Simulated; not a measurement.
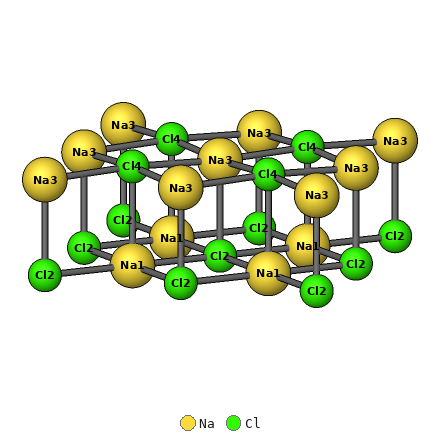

The system is S on a NaCl(100) slab cut from the Fm-3m phase, its upper half relaxed before the scan (4 atoms of substrate and one adsorbate in a 1 × 1 cell); the picture shows it without the atoms that are moved over the map. 
- S is moved along a line over the surface and along the normal, above a rigid substrate.
- The first coordinate is: position of S5 along the diagonal of the surface cell, from above Cl4; the second: height of S5 above the plane of Cl4.
- Grid: 8 × 7 points; 31 points were computed and 19 follow by symmetry. At 6 points there is no value (left out of the scan, as a rule where atoms come close).
- Points are written as (first, second).
- Energies: eV, counted from the lowest grid point.
- Energies and slopes of some neighbouring points disagree (a jump in structure or state, or too coarse a mesh).
- These are results of an electronic-structure code, DFT PBE, scalar-relativistic, plane waves, PAW, not measurements. Settings: cutoff 420 eV, k-mesh 7×7×1, gaussian smearing 0.05 eV, spin-polarised.

Range: position of S5 along the diagonal of the surface cell from 0.00 to 4.98 Å; height of S5 above the plane of Cl4 from 1.51 to 4.37 Å.

Predict the map.

Answer. The lowest grid point is at (0.71 Å, 1.93 Å) [nearest 1 Cl at 2.06 Å]. Some other grid points that lie below all their computed neighbours, which need not make them true minima: (0.71 Å, 2.77 Å) [nearest 1 Cl at 2.86 Å] (0.031 eV higher); (4.98 Å, 2.77 Å) [nearest 1 Cl at 2.86 Å] (0.031 eV higher). The highest grid point, (0.00 Å, 1.51 Å) [nearest 1 Cl at 1.51 Å], lies 6.886 eV above the lowest.

```tsv
second ↓, first →	0.00	0.71	1.42	2.14	2.85	3.56	4.27	4.98
4.37	0.142	0.146	0.154	0.163	0.166	0.163	0.154	0.146
3.67	0.094	0.104	0.128	0.155	0.168	0.155	0.128	0.104
3.17	0.037	0.047	0.083	0.136	0.182	0.136	0.083	0.047
2.77	0.055	0.031	0.033	0.101	0.224	0.101	0.033	0.031
2.35	0.404	0.273	0.065	0.190	0.406	0.190	0.065	0.273
1.93	0.504	0.000	0.169	1.039	–	1.039	0.169	0.000
1.51	6.886	2.411	–	–	–	–	–	2.411
```

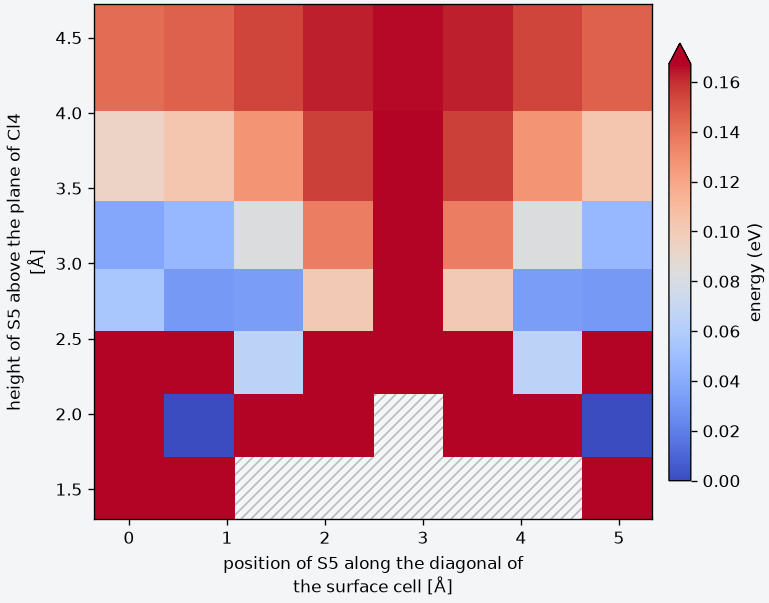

Drawn: one coloured cell a grid point, one colour for all values above the top of the scale, hatched blanks where no value was computed.

Each point was launched as `dft run input.yaml --threads 1 --pin off --max-ram 3072MiB --backend cpu --events-out ev --progress --plain --runs-dir out`. The whole map (31 points run) took 12 min on 1 thread of Intel(R) Xeon(R) 6975P-C (Granite Rapids), with other jobs on the host.
